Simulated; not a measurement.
Geometry relaxation of La4ClO6 (part 1 of 5)

System: La4ClO6 (slab, 22 atoms in the cell).
Method: DFT LDA, scalar-relativistic, plane waves, PAW, PAW set soft_1, no spin polarisation.

The structure derives from an entry of the Crystallography Open Database. The input holds or restrains some coordinates. It belongs to a series of runs on one base structure; here: end point A relaxed.

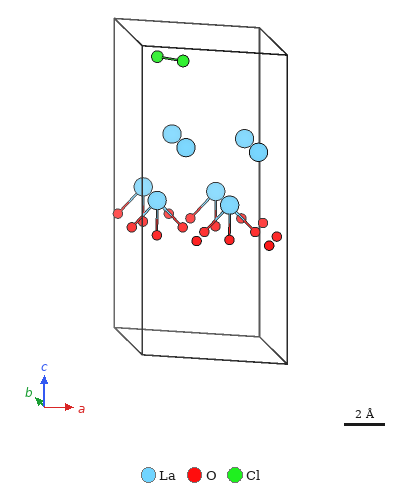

Fig. 1: The structure as given in the input (ball-and-stick view of the cell of the calculation, with the vacuum cut short, seen slightly off an axis; bonded neighbours outside the cell are drawn too). An atom can appear more than once, as a periodic image.

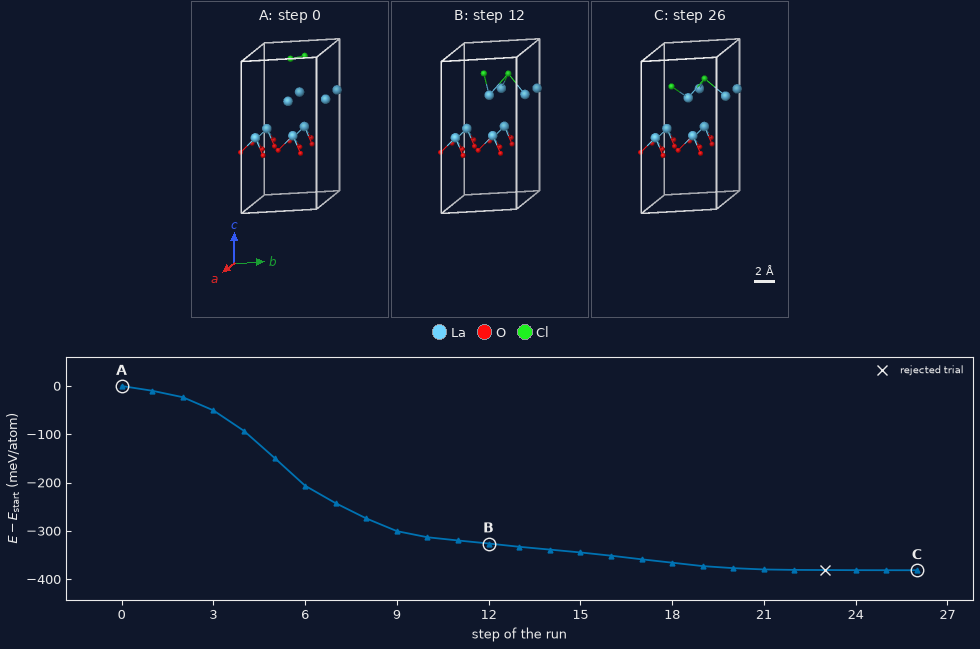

Fig. 2: Frames of the restrained relaxation (ball-and-stick view of the cell of the calculation, with the vacuum cut short (origin shifted), seen slightly off an axis) above the curves, on which the letters mark them (the first geometry is step 0 here and step 1 in the log).

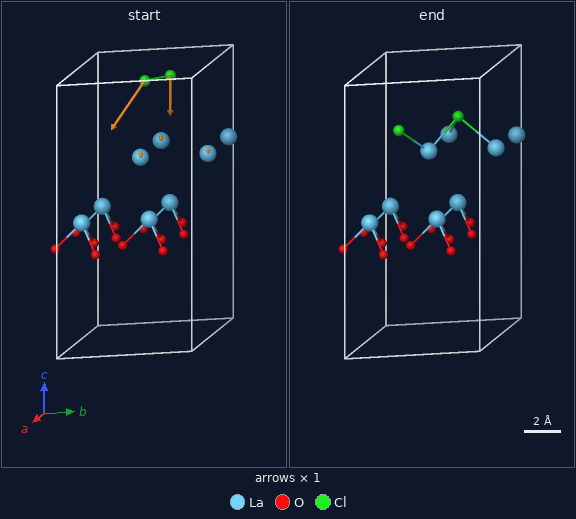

Fig. 3: Before (left) and after (right) the restrained relaxation, at one scale (ball-and-stick view of the cell of the calculation, with the vacuum cut short (origin shifted), seen slightly off an axis). The orange arrows give the displacements, at true length. Over 26 geometry steps the energy falls by 381 meV per atom. The largest force component left free by the constraints goes from 0.78 to 0.011 eV/Å. The line search rejected the trial step at point 23 (counted from 0) and went back. The largest move is that of Cl22, 3.57 Å. Largest moves by element: Cl 3.57 Å, La 0.37 Å. O stays in place. The lattice vectors keep their values. Among the contacts that change: La7–Cl22 6.125 → 2.794 Å, La12–Cl22 6.089 → 2.788 Å, Cl21–Cl22 2.001 → 4.558 Å, La12–Cl21 4.959 → 2.795 Å. New near contacts form: La12–Cl21 (4.96 → 2.79 Å), La12–Cl22 (6.09 → 2.79 Å), La2–Cl21 (4.96 → 2.80 Å), La2–Cl22 (4.46 → 2.79 Å). Near contacts open: Cl21–Cl22 (2.00 → 4.56 Å). (Atoms are counted from 1 in the order of the input.)

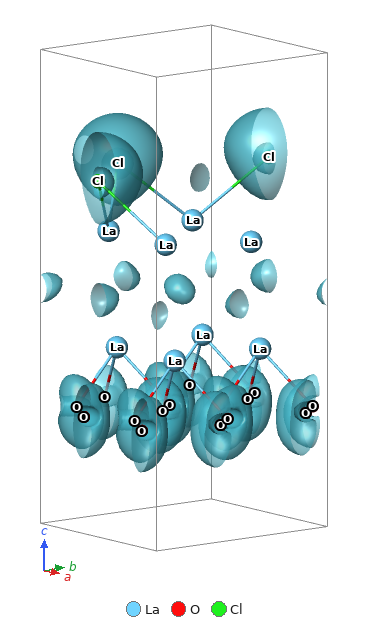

Fig. 4: Isosurface of the ELF at 0.7 (cyan), seen slightly off an axis. Core shells and regions of very low density are left out. Sticks mark near contacts. Profiles from the grid: La–O (2.14 Å): the ELF is about 0.45 at the midpoint. La–Cl (2.79 Å): the ELF peaks at about 0.85 in the valence shell of Cl, 0.8 Å from its nucleus, and drops to about 0.20 between the two atoms. The plotted fields are those of the smooth pseudo-waves, so they aren't physical inside the PAW spheres.

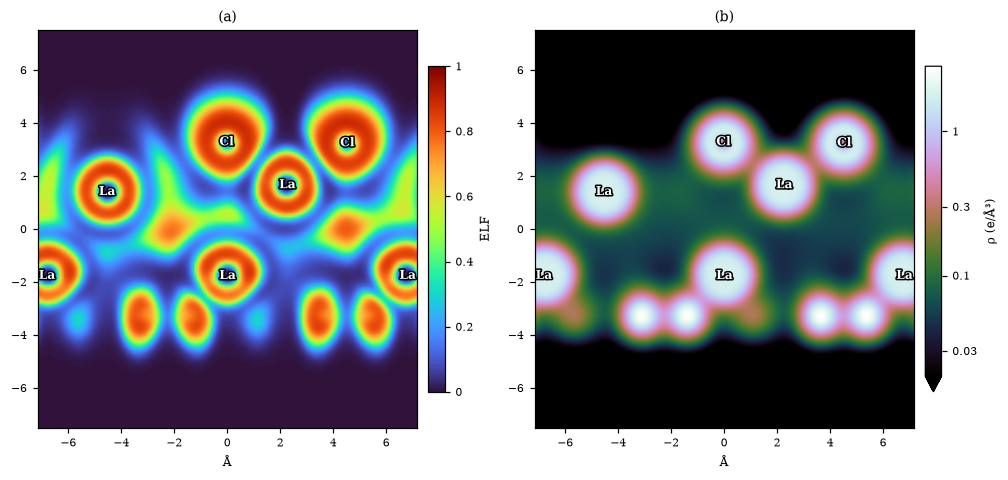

Fig. 5: (a) ELF; (b) valence electron density on the (110) plane of the calculation cell, a cut from vacuum to vacuum. Atoms in the plane: La and Cl. La–Cl (2.80 Å): the density is about 0.3 e/Å³ at the midpoint; the ELF peaks at about 0.85 in the valence shell of Cl, 0.8 Å from its nucleus, and drops to about 0.20 between the two atoms. The density dies away to nearly zero in the vacuum. The strong features right at La lie inside the PAW spheres (semicore, d or f shells) and say nothing about bonding.

These pictures come from the run below.

### Input file
```yaml
crystal:
  lattice:
    - [7.86, 0.0, 0.0]
    - [-3.93, 6.80696, 0.0]
    - [0.0, 0.0, 16.59]
  atoms:
    - { symbol: La, position: [0.1666667, 0.3333333, 0.1525015] }
    - { symbol: La, position: [0.3333333, 0.1666667, 0.33695] }
    - { symbol: O, position: [0.125, 0.125, 0.0602773] }
    - { symbol: O, position: [0.375, 0.0, 0.0602773] }
    - { symbol: O, position: [0.0, 0.375, 0.0602773] }
    - { symbol: La, position: [0.1666667, 0.8333333, 0.1525015] }
    - { symbol: La, position: [0.3333333, 0.6666667, 0.33695] }
    - { symbol: O, position: [0.125, 0.625, 0.0602773] }
    - { symbol: O, position: [0.375, 0.5, 0.0602773] }
    - { symbol: O, position: [0.0, 0.875, 0.0602773] }
    - { symbol: La, position: [0.6666667, 0.3333333, 0.1525015] }
    - { symbol: La, position: [0.8333333, 0.1666667, 0.33695] }
    - { symbol: O, position: [0.625, 0.125, 0.0602773] }
    - { symbol: O, position: [0.875, 0.0, 0.0602773] }
    - { symbol: O, position: [0.5, 0.375, 0.0602773] }
    - { symbol: La, position: [0.6666667, 0.8333333, 0.1525015] }
    - { symbol: La, position: [0.8333333, 0.6666667, 0.33695] }
    - { symbol: O, position: [0.625, 0.625, 0.0602773] }
    - { symbol: O, position: [0.875, 0.5, 0.0602773] }
    - { symbol: O, position: [0.5, 0.875, 0.0602773] }
    - { symbol: Cl, position: [0.1694415, 0.338964, 0.60217] }
    - { symbol: Cl, position: [0.3193532, 0.1950794, 0.6051838] }
basis:
  ecutwfc: 420.0
kpoints:
  mp_grid: { grid: [2, 2, 1] }
hamiltonian:
  xc: lda
  pseudopotentials: { kind: paw, paw: { folder: soft_1 } }
scf:
  occupations: { method: gaussian, width: 0.02 }
  lower_state_search: "off"
relax:
  f_tol: 0.03
  max_steps: 60
  adjacent_minimum: "off"
  constraints: [{ sites: [2, 3, 4, 7, 8, 9, 12, 13, 14, 17, 18, 19] }]
output:
  write_density: true
  write_potential: true
  elf: true
  volumetric_format: npy
```

Launched with:
```bash
dft run input.yaml --threads 2 --pin off --max-ram 5120MiB --backend cpu --events-out ev --progress --plain --runs-dir out
```

### Log
```
Warning: [file] the record states the generating functional pbe (its physics header spells it `PBE`), which answers neither for hamiltonian.xc's functional nor for the lda family's — results may be inconsistent (PPs are generated against a specific XC)
Warning: [file] the record states the generating functional pbe (its physics header spells it `PBE`), which answers neither for hamiltonian.xc's functional nor for the lda family's — results may be inconsistent (PPs are generated against a specific XC)
Warning: [file] the record states the generating functional pbe (its physics header spells it `PBE`), which answers neither for hamiltonian.xc's functional nor for the lda family's — results may be inconsistent (PPs are generated against a specific XC)
Engine: dft, aarch64-unknown-linux-gnu
Pseudopotentials: kind: paw
Pseudopotential: La, paw, valence charge 11, recommended cutoff 420 eV (normal), [file]
Pseudopotential: O, paw, valence charge 6, recommended cutoff 420 eV (normal), [file]
Pseudopotential: Cl, paw, valence charge 7, recommended cutoff 420 eV (normal), [file]
Functional definition: SPW92
  exchange = slater_x
  correlation = pw_c
Crystal: 22 atoms, lattice volume = 887.610 Å³
Basis set: ecut = 420 eV, 17329 PW (Γ)
Bands: 109, of which v1, the nominal top of the filled ones, is band 87 counted from 1 (86 counted from 0)
Symmetry: 1 space group operations
Space group: P1 (ITA 1), of the structure as read, at distance tolerance 9.6e-5 Å
k-points: 4
Non-local potential: La, projectors of the file, l = 0: 3, l = 1: 2, l = 2: 2, l = 3: 3
Non-local potential: O, projectors of the file, l = 0: 2, l = 1: 2, l = 2: 1
Non-local potential: Cl, projectors of the file, l = 0: 2, l = 1: 2, l = 2: 1
PAW form: soft (Blöchl's): semilocal exchange-correlation on the pseudo side does not see the compensation charge
PAW frozen core: La, regenerated for the run's functional, and the local potential with it (the file was generated under x = pbe(κ = 0.804, μ = 0.2195149727645171), c = pbe(β = 0.06672455060314922))
PAW frozen core: O, regenerated for the run's functional, and the local potential with it (the file was generated under x = pbe(κ = 0.804, μ = 0.2195149727645171), c = pbe(β = 0.06672455060314922))
PAW frozen core: Cl, regenerated for the run's functional, and the local potential with it (the file was generated under x = pbe(κ = 0.804, μ = 0.2195149727645171), c = pbe(β = 0.06672455060314922))
PAW one-centre angular grid: La, 590 points (default); XC on 64 Gauss nodes
PAW one-centre angular grid: O, 110 points (default); XC on 64 Gauss nodes
PAW one-centre angular grid: Cl, 110 points (default); XC on 64 Gauss nodes
Initial density: superposition of atomic densities (neutral atoms: chi_scale 0, normalization atom)
Initial wavefunctions: pseudopotential atomic-orbital guess
Functional: x = slater, c = lda
SCF iter   1: F=—  HF=-57349.032119 eV  |F-HF|=—  |Δ(HF+E_count)|=         —  Δρ=1.08e-1  dr2=6.06e2  ethr=3.10e-3  ⟨swp⟩=7.2  Hψ=1929  notcnv=0  defer=18
preconditioner: auto → LDOS  [insulator: Δε(μ)=0.044 eV  Ē_g=9.886 eV  σ=0.020 eV  W_gap=0.60  n_scr=136 (ndim 8)  ℏωp=14.4 eV  f_vac=0.404  D(μ)=37.79/eV (n_scr^D=314)  ε∞_Penn≈3.1  β→1.0]
SCF iter   2: F=—  HF=-57352.968876 eV  |F-HF|=—  |Δ(HF+E_count)|=    3.94e0  Δρ=2.55e-1  dr2=1.81e3  ethr=3.10e-3  ⟨swp⟩=23.0  Hψ=4067  notcnv=0  defer=56  recentre
SCF iter   3: F=—  HF=-57329.901690 eV  |F-HF|=—  |Δ(HF+E_count)|=    2.31e1  Δρ=4.19e-2  dr2=4.87e1  ethr=3.10e-3  ⟨swp⟩=15.2  Hψ=3028  notcnv=0  defer=48
SCF iter   4: F=—  HF=-57328.259776 eV  |F-HF|=—  |Δ(HF+E_count)|=    1.64e0  Δρ=3.50e-2  dr2=2.77e1  ethr=3.10e-3  ⟨swp⟩=10.2  Hψ=1845  notcnv=0  defer=61
SCF iter   5: F=—  HF=-57327.736740 eV  |F-HF|=—  |Δ(HF+E_count)|=   5.23e-1  Δρ=2.48e-2  dr2=1.95e1  ethr=3.10e-3  ⟨swp⟩=7.8  Hψ=1023  notcnv=0  defer=57
SCF iter   6: F=—  HF=-57326.756492 eV  |F-HF|=—  |Δ(HF+E_count)|=   9.80e-1  Δρ=2.01e-2  dr2=1.01e1  ethr=3.10e-3  ⟨swp⟩=5.8  Hψ=597  notcnv=0  defer=54
SCF iter   7: F=—  HF=-57325.428907 eV  |F-HF|=—  |Δ(HF+E_count)|=    1.33e0  Δρ=1.37e-2  dr2=4.25e0  ethr=3.10e-3  ⟨swp⟩=4.2  Hψ=756  notcnv=0  defer=58
SCF iter   8: F=—  HF=-57325.063089 eV  |F-HF|=—  |Δ(HF+E_count)|=   3.66e-1  Δρ=1.03e-2  dr2=1.27e0  ethr=2.44e-3  ⟨swp⟩=4.5  Hψ=571  notcnv=0  defer=51
SCF iter   9: F=—  HF=-57324.856664 eV  |F-HF|=—  |Δ(HF+E_count)|=   2.06e-1  Δρ=7.64e-3  dr2=1.38e0  ethr=7.29e-4  ⟨swp⟩=4.0  Hψ=573  notcnv=0  defer=51
SCF iter  10: F=—  HF=-57324.873253 eV  |F-HF|=—  |Δ(HF+E_count)|=   1.66e-2  Δρ=1.91e-2  dr2=1.61e1  ethr=7.29e-4  ⟨swp⟩=6.5  Hψ=891  notcnv=0  defer=51  recentre
SCF iter  11: F=—  HF=-57324.819175 eV  |F-HF|=—  |Δ(HF+E_count)|=   5.41e-2  Δρ=5.71e-3  dr2=1.52e0  ethr=7.29e-4  ⟨swp⟩=5.5  Hψ=620  notcnv=0  defer=55
SCF iter  12: F=—  HF=-57325.466192 eV  |F-HF|=—  |Δ(HF+E_count)|=   6.47e-1  Δρ=6.97e-3  dr2=2.29e0  ethr=7.29e-4  ⟨swp⟩=6.5  Hψ=995  notcnv=0  defer=56
SCF iter  13: F=—  HF=-57324.972428 eV  |F-HF|=—  |Δ(HF+E_count)|=   4.94e-1  Δρ=4.70e-3  dr2=1.08e0  ethr=7.29e-4  ⟨swp⟩=3.0  Hψ=700  notcnv=0  defer=56
SCF iter  14: F=—  HF=-57324.880446 eV  |F-HF|=—  |Δ(HF+E_count)|=   9.20e-2  Δρ=4.13e-3  dr2=8.49e-1  ethr=6.21e-4  ⟨swp⟩=3.8  Hψ=562  notcnv=0  defer=56
SCF iter  15: F=—  HF=-57324.700105 eV  |F-HF|=—  |Δ(HF+E_count)|=   1.80e-1  Δρ=2.84e-3  dr2=3.78e-1  ethr=4.88e-4  ⟨swp⟩=4.0  Hψ=560  notcnv=0  defer=56
SCF iter  16: F=—  HF=-57324.649795 eV  |F-HF|=—  |Δ(HF+E_count)|=   5.03e-2  Δρ=6.47e-3  dr2=2.26e0  ethr=2.17e-4  ⟨swp⟩=5.5  Hψ=815  notcnv=0  defer=52  recentre
SCF iter  17: F=—  HF=-57324.677157 eV  |F-HF|=—  |Δ(HF+E_count)|=   2.74e-2  Δρ=9.12e-3  dr2=4.23e0  ethr=2.17e-4  ⟨swp⟩=1.5  Hψ=392  notcnv=0  defer=52
SCF iter  18: F=—  HF=-57324.636931 eV  |F-HF|=—  |Δ(HF+E_count)|=   4.02e-2  Δρ=2.01e-3  dr2=1.82e-1  ethr=2.17e-4  ⟨swp⟩=5.2  Hψ=537  notcnv=0  defer=52
SCF iter  19: F=—  HF=-57324.635585 eV  |F-HF|=—  |Δ(HF+E_count)|=   1.35e-3  Δρ=5.02e-3  dr2=1.35e0  ethr=1.04e-4  ⟨swp⟩=4.2  Hψ=740  notcnv=0  defer=52  recentre
SCF iter  20: F=—  HF=-57324.668647 eV  |F-HF|=—  |Δ(HF+E_count)|=   3.31e-2  Δρ=8.49e-3  dr2=3.68e0  ethr=1.04e-4  ⟨swp⟩=1.0  Hψ=384  notcnv=0  defer=52
SCF iter  21: F=—  HF=-57324.613392 eV  |F-HF|=—  |Δ(HF+E_count)|=   5.53e-2  Δρ=4.63e-4  dr2=4.95e-3  ethr=1.04e-4  ⟨swp⟩=3.2  Hψ=401  notcnv=0  defer=52
SCF iter  22: F=—  HF=-57324.627052 eV  |F-HF|=—  |Δ(HF+E_count)|=   1.37e-2  Δρ=1.77e-3  dr2=1.67e-1  ethr=2.84e-6  ⟨swp⟩=5.2  Hψ=936  notcnv=0  defer=52
SCF iter  23: F=—  HF=-57324.632034 eV  |F-HF|=—  |Δ(HF+E_count)|=   4.98e-3  Δρ=1.88e-3  dr2=1.74e-1  ethr=2.84e-6  ⟨swp⟩=2.2  Hψ=573  notcnv=0  defer=52
SCF iter  24: F=—  HF=-57324.625475 eV  |F-HF|=—  |Δ(HF+E_count)|=   6.56e-3  Δρ=1.67e-3  dr2=1.38e-1  ethr=2.84e-6  ⟨swp⟩=3.0  Hψ=515  notcnv=0  defer=52
SCF iter  25: F=—  HF=-57324.614840 eV  |F-HF|=—  |Δ(HF+E_count)|=   1.06e-2  Δρ=7.85e-4  dr2=2.77e-2  ethr=2.84e-6  ⟨swp⟩=4.2  Hψ=754  notcnv=0  defer=52
SCF iter  26: F=—  HF=-57324.613782 eV  |F-HF|=—  |Δ(HF+E_count)|=   1.06e-3  Δρ=3.20e-4  dr2=4.17e-3  ethr=2.84e-6  ⟨swp⟩=1.2  Hψ=505  notcnv=0  defer=52
SCF iter  27: F=—  HF=-57324.613748 eV  |F-HF|=—  |Δ(HF+E_count)|=   3.33e-5  Δρ=3.08e-4  dr2=4.82e-3  ethr=2.40e-6  ⟨swp⟩=1.0  Hψ=384  notcnv=0  defer=52
SCF iter  28: F=—  HF=-57324.613658 eV  |F-HF|=—  |Δ(HF+E_count)|=   8.99e-5  Δρ=1.66e-4  dr2=1.35e-3  ethr=2.40e-6  ⟨swp⟩=1.0  Hψ=384  notcnv=0  defer=52
[...]
  greatest PAW one-centre occupation: 0.973 electrons in one spin orbital (limit 2), on the La atom at site 16 (counted from 0), in its partial waves of l = 0
relax step   1: F+E_penalty+E_count = -57324.61361102 eV  Δ(F+E_penalty+E_count) = +0.000e0 eV  max|allowed force component| = 7.782e-1 eV/Å  Δτ_max = 0.0000 Å  (32 SCF iters, dr2 threshold 2.25e-5 eV, accepted)
Initial density: handed on by an earlier stage of this run
Initial wavefunctions: those handed on with the density
preconditioner: auto → LDOS  [metal: Δε(μ)=0.002 eV  Ē_g=9.940 eV  σ=0.020 eV  W_gap=0.06  n_scr=136 (ndim 8)  ℏωp=15.3 eV  f_vac=0.428  D(μ)=66.85/eV (n_scr^D=756)  β→1.0]
preconditioner: auto → Resta (q_TF=auto, 2.079 Å⁻¹)  ε∞=3.4  [insulator: Δε(μ)=0.187 eV  Ē_g=9.780 eV  σ=0.020 eV  W_gap=1.00  n_scr=136 (ndim 8)  ℏωp=15.3 eV  f_vac=0.434  D(μ)=0.00/eV (n_scr^D=0)  ε∞_Penn≈3.4  vacuum switching on, ρ_ref=6.9e-3 e/Å³  β→0.5]
relax step   2: F+E_penalty+E_count = -57324.83034123 eV  Δ(F+E_penalty+E_count) = -2.167e-1 eV  max|allowed force component| = 9.051e-1 eV/Å  Δτ_max = 0.1949 Å  (18 SCF iters, dr2 threshold 3.79e-5 eV, accepted)
preconditioner: auto → LDOS  [metal: Δε(μ)=0.004 eV  Ē_g=9.920 eV  σ=0.020 eV  W_gap=0.10  n_scr=136 (ndim 8)  ℏωp=15.3 eV  f_vac=0.426  D(μ)=63.68/eV (n_scr^D=708)  β→1.0]
preconditioner: auto → Resta (q_TF=auto, 2.079 Å⁻¹)  ε∞=3.4  [insulator: Δε(μ)=0.186 eV  Ē_g=9.772 eV  σ=0.020 eV  W_gap=1.00  n_scr=136 (ndim 8)  ℏωp=15.3 eV  f_vac=0.434  D(μ)=0.00/eV (n_scr^D=0)  ε∞_Penn≈3.4  vacuum switching on, ρ_ref=6.9e-3 e/Å³  β→0.5]
relax step   3: F+E_penalty+E_count = -57325.12403905 eV  Δ(F+E_penalty+E_count) = -2.937e-1 eV  max|allowed force component| = 1.111e0 eV/Å  Δτ_max = 0.1989 Å  (17 SCF iters, dr2 threshold 5.12e-5 eV, accepted)
preconditioner: auto → LDOS  [metal: Δε(μ)=0.016 eV  Ē_g=9.869 eV  σ=0.020 eV  W_gap=0.43  n_scr=136 (ndim 8)  ℏωp=15.3 eV  f_vac=0.423  D(μ)=39.33/eV (n_scr^D=350)  β→1.0]
preconditioner: auto → Resta (q_TF=auto, 2.079 Å⁻¹)  ε∞=3.5  [insulator: Δε(μ)=0.178 eV  Ē_g=9.678 eV  σ=0.020 eV  W_gap=1.00  n_scr=136 (ndim 8)  ℏωp=15.3 eV  f_vac=0.432  D(μ)=0.00/eV (n_scr^D=0)  ε∞_Penn≈3.5  vacuum switching on, ρ_ref=6.8e-3 e/Å³  β→0.5]
relax step   4: F+E_penalty+E_count = -57325.72376359 eV  Δ(F+E_penalty+E_count) = -5.997e-1 eV  max|allowed force component| = 1.269e0 eV/Å  Δτ_max = 0.1949 Å  (16 SCF iters, dr2 threshold 1.00e-4 eV, accepted)
preconditioner: auto → LDOS  [insulator: Δε(μ)=0.032 eV  Ē_g=9.831 eV  σ=0.020 eV  W_gap=0.74  n_scr=136 (ndim 8)  ℏωp=15.3 eV  f_vac=0.422  D(μ)=20.36/eV (n_scr^D=136)  ε∞_Penn≈3.4  β→1.0]
preconditioner: auto → Resta (q_TF=auto, 2.079 Å⁻¹)  ε∞=3.5  [insulator: Δε(μ)=0.156 eV  Ē_g=9.663 eV  σ=0.020 eV  W_gap=1.00  n_scr=136 (ndim 8)  ℏωp=15.3 eV  f_vac=0.430  D(μ)=0.00/eV (n_scr^D=0)  ε∞_Penn≈3.5  vacuum switching on, ρ_ref=6.8e-3 e/Å³  β→0.5]
relax step   5: F+E_penalty+E_count = -57326.65772066 eV  Δ(F+E_penalty+E_count) = -9.340e-1 eV  max|allowed force component| = 1.748e0 eV/Å  Δτ_max = 0.1949 Å  (17 SCF iters, dr2 threshold 1.00e-4 eV, accepted)
preconditioner: auto → LDOS  [insulator: Δε(μ)=0.042 eV  Ē_g=9.795 eV  σ=0.020 eV  W_gap=0.86  n_scr=136 (ndim 8)  ℏωp=15.3 eV  f_vac=0.422  D(μ)=12.09/eV (n_scr^D=50)  ε∞_Penn≈3.4  β→1.0]
```

Run time: a run of the LDA relaxation behind this (22 atoms in its input) took 8.2 min of wall time on 2 threads of Arm Neoverse V1, with a peak memory of 1.5 GiB. The host was shared, and the program was a development build.
